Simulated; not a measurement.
# Magnons of RuF₃

RuF₃ (space group P1̄, No. 2); a = 4.912 Å, b = 4.979 Å, c = 5.387 Å, α = 90.3°, β = 117.1° and γ = 119.5°. Magnons computed with PBEsol with a Hubbard term (U − J = 2.0 eV on Ru, a chosen value on which the result depends), from exchange couplings between the atomic moments.

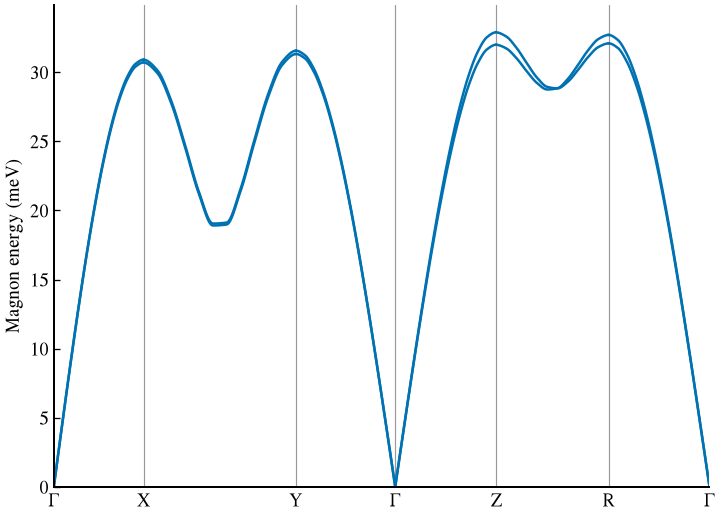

The order computed is antiferromagnetic, with moments of 0.61 μB on Ru. It is the lowest of the few orders that were tried for this material, which needn't be the order found in nature. Two branches, one for each magnetic atom of the cell, reach up to 32.9 meV, at Z. From Γ towards X the energy starts out roughly in proportion to the wavevector, as it should in an antiferromagnet. Spin–orbit coupling, which would open a small gap at Γ, is left out.

Whether RuF₃ takes this structure at room conditions isn't tested here.

The run (SCF, exchange couplings and bands, from a saved state, PBEsol+U, spin-polarised, RuF3, 8 atoms, k-mesh 8×8×6, cutoff 420 eV) took 54 min on 4 threads of Arm Neoverse V1, shared host. The earlier runs whose files it reads are not counted.
